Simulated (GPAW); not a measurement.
Two runs for the P K edge of atom 7 in Ag3PO4 (P-43n). Run A: GPAW, LDA, excited-electron core hole (neutral cell), 32-atom cell with 8.5 Å between holes, 4×4×4 k points, dipole transitions, Gaussian full width 0.9 eV up to 4 eV, rising linearly to 3.5 eV at 25 eV. Run B differs in one choice.

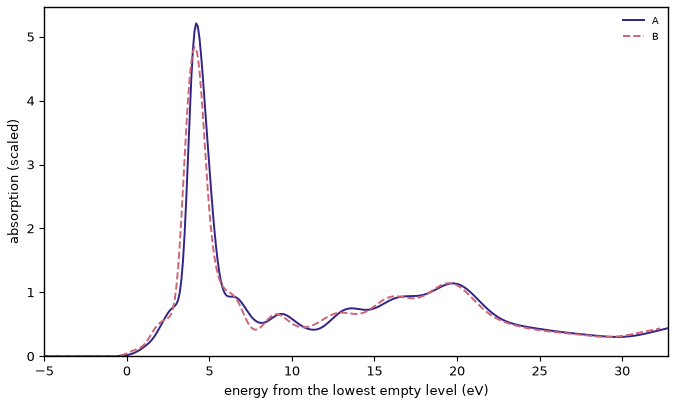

Energy from the lowest empty level; intensity scaled to a mean of 1 over the first 20 eV.

Question: What was changed?
a) the k mesh of the field
b) the size of the supercell
c) the broadening
d) the k mesh of the spectrum

(b): run B changes the supercell atoms from 32 to 16. The scaled spectrum changes by 17 % r.m.s. A shift of -0.2 eV leaves 6 %. The highest intensity below 16 eV goes from 4.2 eV (5.21) to 4.1 eV (4.84). Other settings could leave a like mark; this is the one that was changed.

Wall times of the underlying runs (GPAW, LDA, Ag3PO4, cutoff 500 eV), all on 4 MPI ranks of Arm Neoverse V2, shared host:

| run | atoms | k-mesh | spectrum's k-mesh | empty bands | core hole | wall time |
| --- | --- | --- | --- | --- | --- | --- |
| SCF | 16 | 4×4×4 | – | – | – | 39 s |
| core-level spectrum | 32 | 3×3×3 | 4×4×4 | 262 | XCH | 9.1 min |
| core-level spectrum | 16 | 3×3×3 | 4×4×4 | 133 | XCH | 1.7 min |

[Hosts, paths, dates, database ids (printed as entryN), source tags and the programs' standing remarks are cut or masked in the printed files.]

[Lists of maxima count a maximum above −3 eV only where it reaches 4 % of the highest in the window and stands out from its surroundings by 2 % of it (1.5 % where it reaches 55 %); shoulders and weaker maxima are passed over, and of the rest the first, up to two pre-edge ones and the few strongest are named.]
